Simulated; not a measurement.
## Si3N2H10ClO: geometry relaxation (part 1 of 2)

System: Si3N2H10ClO, multiplicity 2.
Method: UKS PBE0-D4/def2-SVP.

The input holds or restrains some coordinates. Figures and captions count atoms from 1; the log counts them from 0 in places.

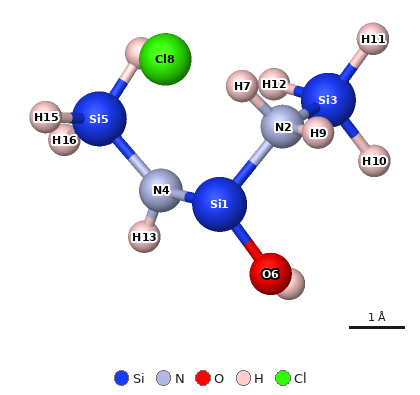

The starting structure (ball-and-stick view, seen on its broad side; atoms are numbered from 1 in the order of the input). Bond lengths as drawn: H–N 1.01 to 1.14 Å, H–O 0.96 Å, H–Si 1.45 to 1.47 Å, N–Si 1.72 to 1.85 Å and O–Si 1.63 Å.

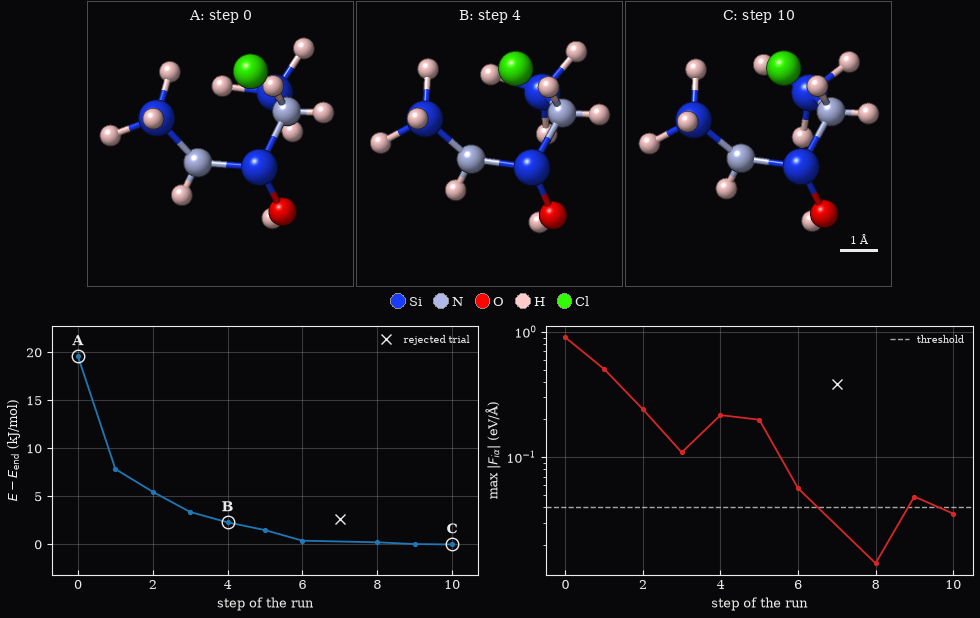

Frames of the restrained relaxation (ball-and-stick view, seen at a tilt) above the curves, on which the letters mark them (the first geometry is step 0 here and step 1 in the log).

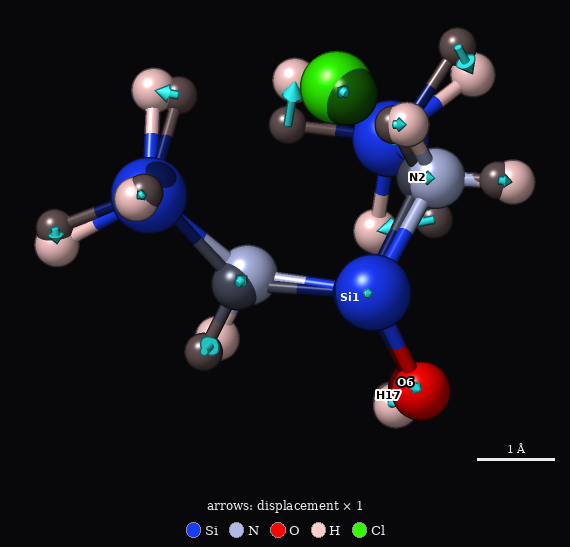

Start (faint) and end (solid) with the displacements as teal arrows, at true length (ball-and-stick view, seen at a tilt). The two geometries are laid on each other by the best rigid fit. After 10 geometry steps the energy has fallen by 19.6 kJ/mol. Largest force component left free by the constraints: 0.9 eV/Å at the start, 0.035 eV/Å at the end. The line search rejected the trial step at point 7 (counted from 0) and went back. The atom that moves furthest after the best rigid fit is H10 (0.80 Å). By element the largest moves are H 0.80 Å, N 0.21 Å, Cl 0.20 Å, O 0.15 Å, Si 0.14 Å. Distances before and after: Si1–O6 1.627 → 1.664 Å, Si5–H16 1.474 → 1.504 Å, Si3–H11 1.461 → 1.491 Å, N2–Si3 1.783 → 1.812 Å. Among the angles that change: Si1–N2–Si3 122.1° → 115.6°, H7–N2–H9 102.7° → 108.1°, N4–Si5–H14 107.4° → 112.8°. (Atoms are counted from 1 in the order of the input.)

The input that produced these results follows, with the program's output.

The input
```yaml
crystal:
  periodic: [false, false, false]
  atoms:
    - {symbol: Si, position_ang: [-0.749100, 0.505500, 1.192600]}
    - {symbol: N, position_ang: [0.712600, -0.627700, 1.091100]}
    - {symbol: Si, position_ang: [0.737000, -2.048400, 0.013900]}
    - {symbol: N, position_ang: [-1.108600, 0.926800, -0.433200]}
    - {symbol: Si, position_ang: [-0.100800, 1.808600, -1.578900]}
    - {symbol: O, position_ang: [-1.937900, -0.428200, 1.795000]}
    - {symbol: H, position_ang: [1.464100, 0.193100, 0.852700]}
    - {symbol: Cl, position_ang: [2.039600, 1.803300, 0.768200]}
    - {symbol: H, position_ang: [0.965100, -0.893000, 2.041100]}
    - {symbol: H, position_ang: [-0.347400, -2.945000, 0.435400]}
    - {symbol: H, position_ang: [2.035100, -2.672500, 0.258900]}
    - {symbol: H, position_ang: [0.530700, -1.571600, -1.343700]}
    - {symbol: H, position_ang: [-2.094700, 1.057100, -0.600900]}
    - {symbol: H, position_ang: [1.041000, 0.961900, -1.897000]}
    - {symbol: H, position_ang: [0.186900, 3.154600, -1.112200]}
    - {symbol: H, position_ang: [-0.992300, 1.874000, -2.750900]}
    - {symbol: H, position_ang: [-2.381200, -1.098600, 1.268000]}
basis:
  gaussian: {orbitals: def2-SVP}
magnetization: {spin_polarized: true, initial_magnetization: 1}
hamiltonian: {xc: pbe0, dispersion: d4}
relax: {f_tol: 0.04, max_steps: 150, escape_saddle: false, constraints: [{distance: [0, 7]}, {distance: [1, 6]}, {distance: [0, 1]}, {distance: [6, 7]}]}
```

Run as:
```bash
dft run in.yaml --threads 4 --pin off --events-out ev --progress --plain --max-ram 46080MiB --backend cuda --devices 0, --max-vram 37GiB
```

Output
```
Functional definition: PBE0
  name "PBE0"
  cite "Adamo & Barone, J. Chem. Phys. 110, 6158 (1999) doi:10.1063/1.478522"
  cite "Perdew, Burke & Ernzerhof, Phys. Rev. Lett. 77, 3865 (1996) doi:10.1103/PhysRevLett.77.3865"
  parent pbe
  parameter a = 0.25
  parameter kappa = 0.804
  parameter beta = 0.06672455060314922
  exchange = (1 - a)*pbe_x(kappa = kappa, mu = beta*pi^2/3) + a*exact_x
  correlation = pbe_c(beta = beta)
1691 factors; integrals over basis functions are off by at most 5.0e-4 eV
mean field evaluation 1: about -41301.9185 eV, gradient 5.3e1 eV
mean field evaluation 2: about -41290.5004 eV, gradient 7.2e1 eV
mean field evaluation 4: about -41312.4006 eV, gradient 3.9e0 eV
mean field evaluation 8: about -41312.4829 eV, gradient 7.3e-2 eV
mean field evaluation 16: about -41312.4829 eV, gradient 1.1e-4 eV
mean field -41312.48290793 eV, -1518.2057442598 hartree, gradient 4.2e-5 eV, S^2 0.751901; 0 other end points of the search recorded, 0 dependent functions left out
the calculation of the forces begins
reference -41312.48294302 eV, -1518.2057455494 hartree; 46, 45 occupied and 118, 119 virtual orbitals, 1691 factors
relax step   1: F+E_penalty+E_count = -41313.00613821 eV  Δ(F+E_penalty+E_count) = +0.000e0 eV  max|allowed force component| = 9.034e-1 eV/Å  Δτ_max = 0.0000 Å  (31 SCF iters, accepted)
  distance Si 0 - Cl 7 held at 3.105036 Å   reaction = +6.4075e-1 eV/Å
  distance N 1 - H 6 held at 1.138112 Å   reaction = -1.9474e-1 eV/Å
  distance Si 0 - N 1 held at 1.852299 Å   reaction = -9.4083e-2 eV/Å
  distance H 6 - Cl 7 held at 1.712041 Å   reaction = -2.2687e-1 eV/Å
these checks for a lower state are left out or cut short: starts, cluster_reference, orbital_swaps, neighbouring_geometries, increment
1691 factors; integrals over basis functions are off by at most 5.6e-4 eV
mean field -41312.60787561 eV, -1518.2103367374 hartree, gradient 1.5e-5 eV, S^2 0.751905; 0 other end points of the search recorded, 0 dependent functions left out
[... from here on the field's lines of each further geometry are left out, up to the last ...]
relax step   2: F+E_penalty+E_count = -41313.12787277 eV  Δ(F+E_penalty+E_count) = -1.217e-1 eV  max|allowed force component| = 5.045e-1 eV/Å  Δτ_max = 0.0937 Å  (33 SCF iters, accepted)
relax step   3: F+E_penalty+E_count = -41313.15248612 eV  Δ(F+E_penalty+E_count) = -2.461e-2 eV  max|allowed force component| = 2.408e-1 eV/Å  Δτ_max = 0.0582 Å  (33 SCF iters, accepted)
relax step   4: F+E_penalty+E_count = -41313.17423678 eV  Δ(F+E_penalty+E_count) = -2.175e-2 eV  max|allowed force component| = 1.090e-1 eV/Å  Δτ_max = 0.1812 Å  (32 SCF iters, accepted)
relax step   5: F+E_penalty+E_count = -41313.18542682 eV  Δ(F+E_penalty+E_count) = -1.119e-2 eV  max|allowed force component| = 2.166e-1 eV/Å  Δτ_max = 0.1999 Å  (32 SCF iters, accepted)
relax step   6: F+E_penalty+E_count = -41313.19379288 eV  Δ(F+E_penalty+E_count) = -8.366e-3 eV  max|allowed force component| = 1.989e-1 eV/Å  Δτ_max = 0.0917 Å  (32 SCF iters, accepted)
relax step   7: F+E_penalty+E_count = -41313.20520793 eV  Δ(F+E_penalty+E_count) = -1.142e-2 eV  max|allowed force component| = 5.640e-2 eV/Å  Δτ_max = 0.1534 Å  (31 SCF iters, accepted)
relax step   8: F+E_penalty+E_count = -41313.18161281 eV  Δ(F+E_penalty+E_count) = +2.360e-2 eV  max|allowed force component| = 3.822e-1 eV/Å  Δτ_max = 0.0624 Å  (33 SCF iters, rejected (line search))
relax step   9: F+E_penalty+E_count = -41313.20696561 eV  Δ(F+E_penalty+E_count) = -1.758e-3 eV  max|allowed force component| = 1.419e-2 eV/Å  Δτ_max = 0.0303 Å  (28 SCF iters, accepted)
relax step  10: F+E_penalty+E_count = -41313.20885413 eV  Δ(F+E_penalty+E_count) = -1.889e-3 eV  max|allowed force component| = 4.839e-2 eV/Å  Δτ_max = 0.0997 Å  (32 SCF iters, accepted)
the calculation of the forces begins
reference -41312.68092803 eV, -1518.2130213641 hartree; 46, 45 occupied and 118, 119 virtual orbitals, 1691 factors
relax step  11: F+E_penalty+E_count = -41313.20930292 eV  Δ(F+E_penalty+E_count) = -4.488e-4 eV  max|allowed force component| = 3.540e-2 eV/Å  Δτ_max = 0.0300 Å  (28 SCF iters, accepted)
  distance Si 0 - Cl 7 held at 3.105036 Å   reaction = +3.2345e-1 eV/Å
  distance N 1 - H 6 held at 1.138112 Å   reaction = -3.2634e-1 eV/Å
  distance Si 0 - N 1 held at 1.852299 Å   reaction = -2.4338e-1 eV/Å
  distance H 6 - Cl 7 held at 1.712041 Å   reaction = -2.1487e-1 eV/Å
1691 factors; integrals over basis functions are off by at most 5.9e-4 eV
mean field evaluation 96: about -41312.6808 eV, gradient 7.9e-2 eV
mean field -41312.68089341 eV, -1518.2130200920 hartree, gradient 1.3e-5 eV, S^2 0.751800; 1 other end points of the search recorded, 0 dependent functions left out
the calculation of the forces begins
reference -41312.68092803 eV, -1518.2130213641 hartree; 46, 45 occupied and 118, 119 virtual orbitals, 1691 factors
Total energy: -41313.20933753 eV, -1518.2324400553 hartree
Atom 0 at    -0.699368     0.504673     1.292320 Å, force     0.092968     0.280123    -0.091119 eV/Å
Atom 1 at     0.763708    -0.631141     1.273649 Å, force    -0.024269    -0.379575     0.080953 eV/Å
Atom 2 at     0.747897    -1.905480    -0.014260 Å, force    -0.000414    -0.035400    -0.018564 eV/Å
Atom 3 at    -0.987600     0.760926    -0.389886 Å, force    -0.006052     0.010080     0.005116 eV/Å
Atom 4 at    -0.172905     1.767884    -1.614061 Å, force     0.024300    -0.014426    -0.000773 eV/Å
Atom 5 at    -1.952726    -0.381500     1.934716 Å, force    -0.011510    -0.004078    -0.020768 eV/Å
Atom 6 at     1.519409     0.184469     1.030759 Å, force     0.143921     0.041407    -0.016498 eV/Å
Atom 7 at     2.056299     1.747123     0.582486 Å, force    -0.216657     0.068164     0.016976 eV/Å
Atom 8 at     0.977888    -0.996456     2.205222 Å, force     0.006316    -0.006229    -0.004017 eV/Å
Atom 9 at    -0.634110    -2.456123    -0.116977 Å, force     0.017869     0.010398     0.000881 eV/Å
Atom 10 at     1.675459    -2.976626     0.448682 Å, force    -0.014255     0.023907    -0.003044 eV/Å
Atom 11 at     1.203142    -1.298814    -1.286445 Å, force    -0.006158    -0.001354     0.019389 eV/Å
Atom 12 at    -1.965984     0.623276    -0.641198 Å, force     0.005493    -0.003686     0.002743 eV/Å
Atom 13 at     1.028487     1.112819    -2.192095 Å, force     0.006552    -0.001988     0.001086 eV/Å
Atom 14 at     0.070524     3.169445    -1.190002 Å, force    -0.009616    -0.000628    -0.002224 eV/Å
Atom 15 at    -1.214607     1.792023    -2.698404 Å, force    -0.015383     0.007974     0.013211 eV/Å
Atom 16 at    -2.415413    -1.016598     1.375595 Å, force     0.006896     0.005312     0.016653 eV/Å
Dipole moment:    -0.674929    -1.166255     0.073265 e Å
```

Trajectory as extended XYZ (Å, eV, eV/Å), 11 frames, from step=1 to step=11
```
17
Properties=species:S:1:pos:R:3:forces:R:3 step=1 energy=-41313.00614
Si   -0.7491    0.5055    1.1926    0.6630   0.8203  -0.1509
N     0.7126   -0.6277    1.0911   -0.0387   0.1006   0.0542
Si    0.7370   -2.0484    0.0139   -0.0526   0.0533   0.1711
N    -1.1086    0.9268   -0.4332    0.3569  -0.2509   0.3148
Si   -0.1008    1.8086   -1.5789   -0.2780  -0.2596   0.2507
O    -1.9379   -0.4282    1.7950   -0.9034  -0.5835   0.5751
H     1.4641    0.1931    0.8527    0.1942   0.1105  -0.0095
Cl    2.0396    1.8033    0.7682   -0.1582   0.0527  -0.0002
H     0.9651   -0.8930    2.0411    0.0537  -0.0692   0.2870
H    -0.3474   -2.9450    0.4354   -0.3349  -0.2910   0.0771
H     2.0351   -2.6725    0.2589    0.4534  -0.3221  -0.0758
H     0.5307   -1.5716   -1.3437    0.0006   0.1197  -0.5593
H    -2.0947    1.0571   -0.6009   -0.4399   0.0042  -0.0577
H     1.0410    0.9619   -1.8970    0.5336  -0.1538  -0.2947
H     0.1869    3.1546   -1.1122    0.2462   0.6230  -0.0075
H    -0.9923    1.8740   -2.7509   -0.2342   0.0959  -0.4862
H    -2.3812   -1.0986    1.2680   -0.0617  -0.0499  -0.0882
17
Properties=species:S:1:pos:R:3:forces:R:3 step=2 energy=-41313.12787
Si   -0.7545    0.5036    1.2397    0.3927   0.5760  -0.1657
N     0.7096   -0.6254    1.1261    0.0499  -0.2723   0.2108
Si    0.7441   -2.0291    0.0059   -0.0151  -0.1237  -0.0597
N    -1.0907    0.9128   -0.3983    0.1241  -0.0013  -0.0164
Si   -0.1079    1.7923   -1.5869    0.0102   0.0167   0.0339
O    -1.9701   -0.4233    1.8417   -0.5045  -0.3201   0.2980
H     1.4631    0.2004    0.9123    0.1830   0.1504  -0.0792
Cl    2.0264    1.8133    0.8012   -0.2076   0.0247  -0.0193
H     0.9535   -0.9129    2.0777    0.0145  -0.0617   0.0647
H    -0.3585   -2.9471    0.3949   -0.0894  -0.0427   0.0159
H     2.0501   -2.7034    0.1970    0.0896  -0.0502   0.0045
H     0.5620   -1.5452   -1.3744    0.0092   0.0798  -0.1183
H    -2.0873    1.0002   -0.5824   -0.0675  -0.0139  -0.0345
H     1.0740    0.9919   -1.9787    0.1061  -0.0368  -0.0350
H     0.2158    3.1815   -1.1972    0.0504   0.1101   0.0173
H    -1.0002    1.8686   -2.7837   -0.1481  -0.0438  -0.0630
H    -2.4293   -1.0781    1.3053    0.0026   0.0086  -0.0539
```

The PBE0-D4/def2-SVP run behind this (17 atoms in its input) took 34 s (wall time) on one NVIDIA H100 GPU, with 4 threads of AMD EPYC 7R13. The host and GPU were shared, and the program was a development build.
